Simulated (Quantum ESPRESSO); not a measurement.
**CoTe: parallel and opposed starts**

Aim: find out which collinear order of CoTe costs least.

Method: LDA; plane waves with GBRV 1.5 LDA potentials, no spin-orbit coupling, in Quantum ESPRESSO 7.5.

The database entry behind the starting cell differs from later determinations by our own check (0.1 to 0.3 % short, probably kX units), so it need not match the best structure at ambient conditions.

### 1. Set-up

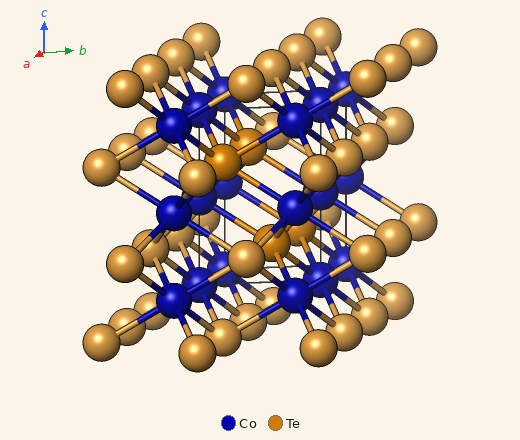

Start, viewed slightly off an axis; cobalt blue, tellurium orange. 2×1×1 cells are drawn. Some periodic images of atoms are drawn too.

The cell comes from the Crystallography Open Database.

### 2. Run 1 (ferro ++)

The signs are those of the starting moments on the seeded atoms, the atoms that are given a moment.

pw.in

```
&CONTROL
  calculation = 'scf'
  prefix = 'pwscf'
  outdir = './tmp'
  pseudo_dir = './pseudo'
  disk_io = 'nowf'
/
&SYSTEM
  ibrav = 0
  celldm(1) = 8
  nat = 4
  ntyp = 2
  ecutwfc = 40
  ecutrho = 280
  nbnd = 35
  occupations = 'smearing'
  smearing = 'fd'
  degauss = 0.00367493
  nspin = 2
  starting_magnetization(1) = 0.1765
  starting_magnetization(2) = 0
/
&ELECTRONS
  conv_thr = 8d-09
  electron_maxstep = 150
  mixing_beta = 0.3
/
ATOMIC_SPECIES
Co     58.9332 co_lda_v1.2.uspp.F.UPF
Te    127.6000 te_lda_v1.uspp.F.UPF
CELL_PARAMETERS alat
   0.9179344650370    0.0000000000000    0.0000000000000
  -0.4589672325185    0.7949545657298    0.0000000000000
   0.0000000000000    0.0000000000000    1.2661165034993
ATOMIC_POSITIONS crystal
Co      0.0000000000    0.0000000000    0.0000000000
Co      0.0000000000    0.0000000000    0.5000000000
Te      0.3333333333    0.6666666667    0.2500000000
Te      0.6666666667    0.3333333333    0.7500000000
K_POINTS automatic
6 6 6 0 0 0
```

Command:

```sh
$ OMP_NUM_THREADS=1 mpirun -n 4 pw.x -nk 4 -in pw.in > pw.out
```

Log:

```text
Program PWSCF v.7.5 starts

     Message from routine setup:
     using ibrav=0 with symmetry is DISCOURAGED, use correct ibrav instead

     K-points division:     npool     =       4
     Subspace diagonalization in iterative solution of the eigenvalue problem:

     G-vector sticks info
     --------------------
     sticks:   dense  smooth     PW     G-vecs:    dense   smooth      PW
     Sum        1039     595    187                37511    16151    2693

     Using Slab Decomposition

     bravais-lattice index     =            0
     lattice parameter (alat)  =       8.0000  a.u.
     unit-cell volume          =     473.0397 (a.u.)^3
     number of atoms/cell      =            4
     number of atomic types    =            2
     number of electrons       =        46.00
     number of Kohn-Sham states=           35
     kinetic-energy cutoff     =      40.0000  Ry
     charge density cutoff     =     280.0000  Ry
     scf convergence threshold =      8.0E-09
     mixing beta               =       0.3000
     number of iterations used =            8  plain     mixing
     Exchange-correlation= SLA  PZ   NOGX NOGC
                           (   1   1   0   0   0   0   0)

     celldm(1)=   8.000000  celldm(2)=   0.000000  celldm(3)=   0.000000
     celldm(4)=   0.000000  celldm(5)=   0.000000  celldm(6)=   0.000000

     crystal axes: (cart. coord. in units of alat)
               a(1) = (   0.917934   0.000000   0.000000 )
               a(2) = (  -0.458967   0.794955   0.000000 )
               a(3) = (   0.000000   0.000000   1.266117 )

     reciprocal axes: (cart. coord. in units 2 pi/alat)
               b(1) = (  1.089402  0.628967 -0.000000 )
               b(2) = (  0.000000  1.257934  0.000000 )
               b(3) = (  0.000000 -0.000000  0.789817 )

     PseudoPot. # 1 for Co read from file:
     co_lda_v1.2.uspp.F.UPF
     Pseudo is Ultrasoft + core correction, Zval = 17.0
     Generated by new atomic code, or converted to UPF format
     Using radial grid of  863 points,  6 beta functions with:
                l(1) =   0
                l(2) =   0
                l(3) =   1
                l(4) =   1
                l(5) =   2
                l(6) =   2
     Q(r) pseudized with  8 coefficients,  rinner =    1.200   1.200   1.200
                                                       1.200   1.200

     PseudoPot. # 2 for Te read from file:
     te_lda_v1.uspp.F.UPF
     Pseudo is Ultrasoft + core correction, Zval =  6.0
     Generated by new atomic code, or converted to UPF format
     Using radial grid of  891 points,  5 beta functions with:
                l(1) =   0
                l(2) =   0
                l(3) =   1
                l(4) =   1
                l(5) =   2
     Q(r) pseudized with  6 coefficients,  rinner =    1.800   1.800   1.800
                                                       1.800   1.800

     atomic species   valence    mass     pseudopotential
     Co               17.00    58.93320     Co( 1.00)
     Te                6.00   127.60000     Te( 1.00)

     Starting magnetic structure
     atomic species   magnetization
     Co              0.176
     Te              0.000

     24 Sym. Ops., with inversion, found (12 have fractional translation)

   Cartesian axes

     site n.     atom                  positions (alat units)
         1        Co     tau(   1) = (   0.0000000   0.0000000   0.0000000  )
         2        Co     tau(   2) = (   0.0000000   0.0000000   0.6330583  )
         3        Te     tau(   3) = (  -0.0000000   0.5299697   0.3165291  )
         4        Te     tau(   4) = (   0.4589672   0.2649849   0.9495874  )

     number of k points=    28  Fermi-Dirac smearing, width (Ry)=  0.0037
                       cart. coord. in units 2pi/alat
        k(    1) = (   0.0000000   0.0000000   0.0000000), wk =   0.0046296
        k(    2) = (   0.0000000   0.0000000   0.1316361), wk =   0.0092593
        k(    3) = (   0.0000000   0.0000000   0.2632722), wk =   0.0092593
        k(    4) = (   0.0000000   0.0000000  -0.3949084), wk =   0.0046296
        k(    5) = (   0.0000000   0.2096556   0.0000000), wk =   0.0277778
        [... 23 further k-points ...]

     Dense  grid:    37511 G-vectors     FFT dimensions: (  40,  40,  54)

     Smooth grid:    16151 G-vectors     FFT dimensions: (  30,  30,  48)

     Check: negative core charge=   -0.000012
     Generating pointlists ...
     new r_m :   0.2546 (alat units)  2.0371 (a.u.) for type    1
     new r_m :   0.2546 (alat units)  2.0371 (a.u.) for type    2

     Initial potential from superposition of free atoms

     starting charge      43.9996, renormalised to      46.0000
     Starting wfcs are   34 randomized atomic wfcs +    1 random wfcs

     Self-consistent Calculation

     iteration #  1     ecut=    40.00 Ry     beta= 0.30
     Davidson diagonalization with overlap
     ethr =  1.00E-02,  avg # of iterations =  5.4

     total energy              =    -641.62240540 Ry
     estimated scf accuracy    <      22.70900900 Ry

     total magnetization       =     3.97 Bohr mag/cell
     absolute magnetization    =     4.15 Bohr mag/cell

     iteration #  2     ecut=    40.00 Ry     beta= 0.30
     Davidson diagonalization with overlap
     ethr =  1.00E-02,  avg # of iterations =  3.0

     total energy              =    -648.42703147 Ry
     estimated scf accuracy    <      23.37439206 Ry

     total magnetization       =     0.30 Bohr mag/cell
     absolute magnetization    =     0.42 Bohr mag/cell

     iteration #  3     ecut=    40.00 Ry     beta= 0.30
     Davidson diagonalization with overlap
     ethr =  1.00E-02,  avg # of iterations =  2.0

     total energy              =    -649.46219084 Ry
     estimated scf accuracy    <       1.71079424 Ry

     total magnetization       =     1.31 Bohr mag/cell
     absolute magnetization    =     1.74 Bohr mag/cell

     [... further iterations left out ...]

     iteration # 17     ecut=    40.00 Ry     beta= 0.30
     Davidson diagonalization with overlap
     ethr =  1.37E-09,  avg # of iterations =  2.0

     total energy              =    -649.78273144 Ry
     estimated scf accuracy    <       0.00000056 Ry

     total magnetization       =     0.00 Bohr mag/cell
     absolute magnetization    =     0.00 Bohr mag/cell

     iteration # 18     ecut=    40.00 Ry     beta= 0.30
     Davidson diagonalization with overlap
     ethr =  1.23E-09,  avg # of iterations =  2.0

     total energy              =    -649.78273139 Ry
     estimated scf accuracy    <       0.00000006 Ry

     total magnetization       =     0.00 Bohr mag/cell
     absolute magnetization    =     0.00 Bohr mag/cell

     iteration # 19     ecut=    40.00 Ry     beta= 0.30
     Davidson diagonalization with overlap
     ethr =  1.35E-10,  avg # of iterations =  2.5

     total energy              =    -649.78273155 Ry
     estimated scf accuracy    <       0.00000003 Ry

     total magnetization       =    -0.00 Bohr mag/cell
     absolute magnetization    =     0.00 Bohr mag/cell

     iteration # 20     ecut=    40.00 Ry     beta= 0.30
     Davidson diagonalization with overlap
     ethr =  6.20E-11,  avg # of iterations =  1.5

     Magnetic moment per site  (integrated on atomic sphere of radius R)
     atom   1 (R=0.255)  charge= 15.9593  magn= -0.0001
     atom   2 (R=0.255)  charge= 15.9593  magn= -0.0001
     atom   3 (R=0.255)  charge=  2.9232  magn= -0.0000
     atom   4 (R=0.255)  charge=  2.9232  magn= -0.0000

     End of self-consistent calculation

     [... lines left out ...]
     the Fermi energy is    12.6998 ev

!    total energy              =    -649.78273157 Ry
     estimated scf accuracy    <          2.5E-10 Ry
     smearing contrib. (-TS)   =      -0.00232092 Ry
     internal energy E=F+TS    =    -649.78041066 Ry

     The total energy is F=E-TS. E is the sum of the following terms:
     one-electron contribution =    -479.53419938 Ry
     hartree contribution      =     263.38124754 Ry
     xc contribution           =     -93.67802648 Ry
     ewald contribution        =    -339.94943233 Ry

     total magnetization       =    -0.00 Bohr mag/cell
     absolute magnetization    =     0.00 Bohr mag/cell

     convergence has been achieved in  20 iterations

=------------------------------------------------------------------------------=
   JOB DONE.
=------------------------------------------------------------------------------=
```

Elapsed: 27 s, on 4 MPI ranks of Intel Xeon Platinum 8488C (Sapphire Rapids), shared host; peak memory 0.47 GiB; 1.8 min of CPU time.

Spin moment in the atom's sphere by atom:

```
atom  spin moment in the atom's sphere (μB)
 Co1                                -0.0001
 Co2                                -0.0001
 Te3                                 0.0000
 Te4                                 0.0000
```

Numbers from this step:

| Item | Value |
| --- | --- |
| smearing term TS | 0.03158 eV |
| magnetization | 0 μB |
| absolute magnetization | 0 μB |
| final state | non-magnetic |

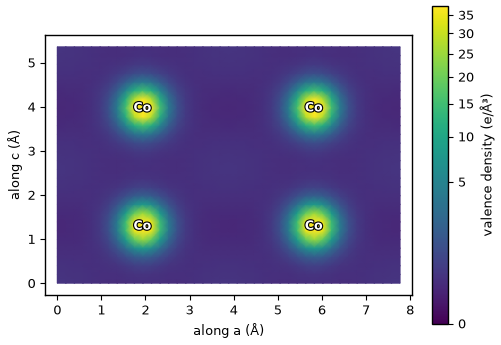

Valence density in the ac plane at fractional y = 0.000, with atoms of Co within 0.2 Å of it. It is the smooth field of the valence electrons, not physical close to the nuclei. The map starts off the cell's origin, so that atoms lie inside it. The colour scale is stretched toward low values.

### 3. Run 2 (antiferro q=(0,1/2,0) +−−+)

The cell is doubled to 8 atoms to hold this order. The wavevector q is in fractions of the reciprocal vectors of the crystal's primitive cell, as the cells of these inputs are built from it; moments change sign between cells as cos(2π q·R).

pw.in

```
&CONTROL
  calculation = 'scf'
  prefix = 'pwscf'
  outdir = './tmp'
  pseudo_dir = './pseudo'
  disk_io = 'nowf'
/
&SYSTEM
  ibrav = 0
  celldm(1) = 8
  nat = 8
  ntyp = 3
  ecutwfc = 40
  ecutrho = 280
  nbnd = 59
  occupations = 'smearing'
  smearing = 'fd'
  degauss = 0.00367493
  nspin = 2
  starting_magnetization(1) = 0.1765
  starting_magnetization(2) = -0.1765
  starting_magnetization(3) = 0
/
&ELECTRONS
  conv_thr = 1.6d-08
  electron_maxstep = 150
  mixing_beta = 0.3
/
ATOMIC_SPECIES
Co1    58.9332 co_lda_v1.2.uspp.F.UPF
Co2    58.9332 co_lda_v1.2.uspp.F.UPF
Te    127.6000 te_lda_v1.uspp.F.UPF
CELL_PARAMETERS alat
   0.9179344650370    0.0000000000000    0.0000000000000
  -0.9179344650370    1.5899091314596    0.0000000000000
   0.0000000000000    0.0000000000000    1.2661165034993
ATOMIC_POSITIONS crystal
Co1     0.0000000000    0.0000000000    0.0000000000
Co2     0.0000000000    0.5000000000    0.0000000000
Co2     0.0000000000    0.0000000000    0.5000000000
Co1     0.0000000000    0.5000000000    0.5000000000
Te      0.3333333333    0.3333333334    0.2500000000
Te      0.3333333333    0.8333333333    0.2500000000
Te      0.6666666667    0.1666666666    0.7500000000
Te      0.6666666667    0.6666666666    0.7500000000
K_POINTS automatic
6 3 6 0 0 0
```

Log:

```text
[banner, memory and clock lines left out]
Program PWSCF v.7.5 starts

     Message from routine setup:
     using ibrav=0 with symmetry is DISCOURAGED, use correct ibrav instead

     bravais-lattice index     =            0
     lattice parameter (alat)  =       8.0000  a.u.
     unit-cell volume          =     946.0795 (a.u.)^3
     number of atoms/cell      =            8
     number of atomic types    =            3
     number of electrons       =        92.00
     number of Kohn-Sham states=           59
     kinetic-energy cutoff     =      40.0000  Ry
     charge density cutoff     =     280.0000  Ry
     scf convergence threshold =      1.6E-08
     mixing beta               =       0.3000
     number of iterations used =            8  plain     mixing
     Exchange-correlation= SLA  PZ   NOGX NOGC
                           (   1   1   0   0   0   0   0)

     celldm(1)=   8.000000  celldm(2)=   0.000000  celldm(3)=   0.000000
     celldm(4)=   0.000000  celldm(5)=   0.000000  celldm(6)=   0.000000

     crystal axes: (cart. coord. in units of alat)
               a(1) = (   0.917934   0.000000   0.000000 )
               a(2) = (  -0.917934   1.589909   0.000000 )
               a(3) = (   0.000000   0.000000   1.266117 )

     reciprocal axes: (cart. coord. in units 2 pi/alat)
               b(1) = (  1.089402  0.628967 -0.000000 )
               b(2) = (  0.000000  0.628967  0.000000 )
               b(3) = (  0.000000 -0.000000  0.789817 )

     PseudoPot. # 1 for Co read from file:
     co_lda_v1.2.uspp.F.UPF
     Pseudo is Ultrasoft + core correction, Zval = 17.0

     PseudoPot. # 2 for Co read from file:
     co_lda_v1.2.uspp.F.UPF
     Pseudo is Ultrasoft + core correction, Zval = 17.0

     PseudoPot. # 3 for Te read from file:
     te_lda_v1.uspp.F.UPF
     Pseudo is Ultrasoft + core correction, Zval =  6.0

     atomic species   valence    mass     pseudopotential
     Co1              17.00    58.93320     Co( 1.00)
     Co2              17.00    58.93320     Co( 1.00)
     Te                6.00   127.60000     Te( 1.00)

     Starting magnetic structure
     atomic species   magnetization
     Co1             0.176
     Co2            -0.176
     Te              0.000

      8 Sym. Ops., with inversion, found ( 4 have fractional translation)

   Cartesian axes

     site n.     atom                  positions (alat units)
         1        Co1    tau(   1) = (   0.0000000   0.0000000   0.0000000  )
         2        Co2    tau(   2) = (  -0.4589672   0.7949546   0.0000000  )
         3        Co2    tau(   3) = (   0.0000000   0.0000000   0.6330583  )
         4        Co1    tau(   4) = (  -0.4589672   0.7949546   0.6330583  )
         5        Te     tau(   5) = (  -0.0000000   0.5299697   0.3165291  )
         6        Te     tau(   6) = (  -0.4589672   1.3249243   0.3165291  )
         7        Te     tau(   7) = (   0.4589672   0.2649849   0.9495874  )
         8        Te     tau(   8) = (   0.0000000   1.0599394   0.9495874  )

     number of k points=    32  Fermi-Dirac smearing, width (Ry)=  0.0037
                       cart. coord. in units 2pi/alat
        k(    1) = (   0.0000000   0.0000000   0.0000000), wk =   0.0092593
        k(    2) = (   0.0000000   0.0000000   0.1316361), wk =   0.0185185
        k(    3) = (   0.0000000   0.0000000   0.2632722), wk =   0.0185185
        k(    4) = (   0.0000000   0.0000000  -0.3949084), wk =   0.0092593
        k(    5) = (   0.0000000   0.2096556   0.0000000), wk =   0.0185185
        [... 27 further k-points ...]

     Dense  grid:    74897 G-vectors     FFT dimensions: (  40,  80,  54)

     Smooth grid:    32307 G-vectors     FFT dimensions: (  30,  60,  48)

     Check: negative core charge=   -0.000012
     Generating pointlists ...
     new r_m :   0.2546 (alat units)  2.0371 (a.u.) for type    1
     new r_m :   0.2546 (alat units)  2.0371 (a.u.) for type    2
     new r_m :   0.2546 (alat units)  2.0371 (a.u.) for type    3

     Initial potential from superposition of free atoms

     starting charge      87.9992, renormalised to      92.0000
     Starting wfcs are   68 randomized atomic wfcs

     Self-consistent Calculation

     iteration #  1     ecut=    40.00 Ry     beta= 0.30
     Davidson diagonalization with overlap
     ethr =  1.00E-02,  avg # of iterations =  3.9

     total energy              =   -1283.77737362 Ry
     estimated scf accuracy    <      44.18083859 Ry

     total magnetization       =     0.00 Bohr mag/cell
     absolute magnetization    =     8.62 Bohr mag/cell

     iteration #  2     ecut=    40.00 Ry     beta= 0.30
     Davidson diagonalization with overlap
     ethr =  1.00E-02,  avg # of iterations =  3.2

     total energy              =   -1296.79802610 Ry
     estimated scf accuracy    <      45.59225884 Ry

     total magnetization       =    -0.00 Bohr mag/cell
     absolute magnetization    =     0.74 Bohr mag/cell

     [... further iterations left out ...]

     iteration # 22     ecut=    40.00 Ry     beta= 0.30
     Davidson diagonalization with overlap
     ethr =  1.30E-10,  avg # of iterations =  3.2

     total energy              =   -1299.56546309 Ry
     estimated scf accuracy    <       0.00000009 Ry

     total magnetization       =     0.00 Bohr mag/cell
     absolute magnetization    =     0.01 Bohr mag/cell

     iteration # 23     ecut=    40.00 Ry     beta= 0.30
     Davidson diagonalization with overlap
     ethr =  9.66E-11,  avg # of iterations =  2.0

     Magnetic moment per site  (integrated on atomic sphere of radius R)
     atom   1 (R=0.255)  charge= 15.9593  magn= -0.0003
     atom   2 (R=0.255)  charge= 15.9592  magn=  0.0007
     atom   3 (R=0.255)  charge= 15.9592  magn=  0.0007
     atom   4 (R=0.255)  charge= 15.9593  magn= -0.0003
     atom   5 (R=0.255)  charge=  2.9233  magn=  0.0000
     atom   6 (R=0.255)  charge=  2.9233  magn=  0.0000
     atom   7 (R=0.255)  charge=  2.9233  magn=  0.0000
     atom   8 (R=0.255)  charge=  2.9233  magn=  0.0000

     End of self-consistent calculation

     [... lines left out ...]
     the Fermi energy is    12.6998 ev

!    total energy              =   -1299.56546313 Ry
     estimated scf accuracy    <       0.00000002 Ry
     smearing contrib. (-TS)   =      -0.00464193 Ry
     internal energy E=F+TS    =   -1299.56082120 Ry

     The total energy is F=E-TS. E is the sum of the following terms:
     one-electron contribution =    -959.06545416 Ry
     hartree contribution      =     526.75928613 Ry
     xc contribution           =    -187.35578851 Ry
     ewald contribution        =    -679.89886466 Ry

     total magnetization       =     0.00 Bohr mag/cell
     absolute magnetization    =     0.00 Bohr mag/cell

     convergence has been achieved in  23 iterations
```

Run time: 2.3 min. Hardware: 4 MPI ranks; peak memory 0.93 GiB.

Spin moment in the atom's sphere by atom:

```
atom  spin moment in the atom's sphere (μB)
 Co1                                -0.0003
 Co2                                 0.0007
 Co3                                 0.0007
 Co4                                -0.0003
 Te5                                 0.0000
 Te6                                 0.0000
 Te7                                 0.0000
 Te8                                 0.0000
```

Read from the output:

```
smearing term TS       : 0.06316 eV
magnetization          : 0 μB
absolute magnetization : 0 μB
final state            : non-magnetic
```

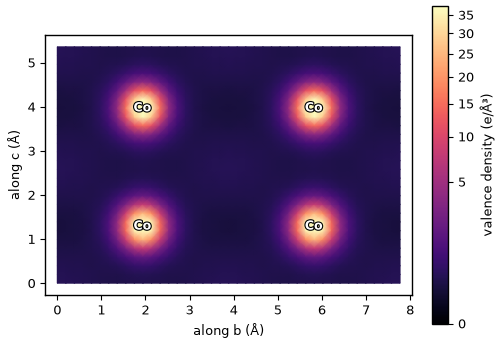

Valence density in the bc plane at fractional x = 0.000, with atoms of Co within 0.2 Å of it. It is the smooth field of the valence electrons, not physical close to the nuclei. The map starts off the cell's origin, so that atoms lie inside it. The colour scale is stretched toward low values.

(Continued in part 2 of 2.)

[Logs and program files are shortened in this print: banners, set-up blocks, solver, clock and traceback lines can be left out without a mark of their own.]

[Logs are printed without paths, hosts, clocks, repeated set-up lines and the standing remarks that a program may print on its own settings, such as how far it seeks lower states.]

[Hosts, paths, dates, database ids (printed as entryN), source tags and the programs' standing remarks are cut or masked in the printed files.]

[Where a cell is said to come from a database of computed structures, the database is the Materials Project.]
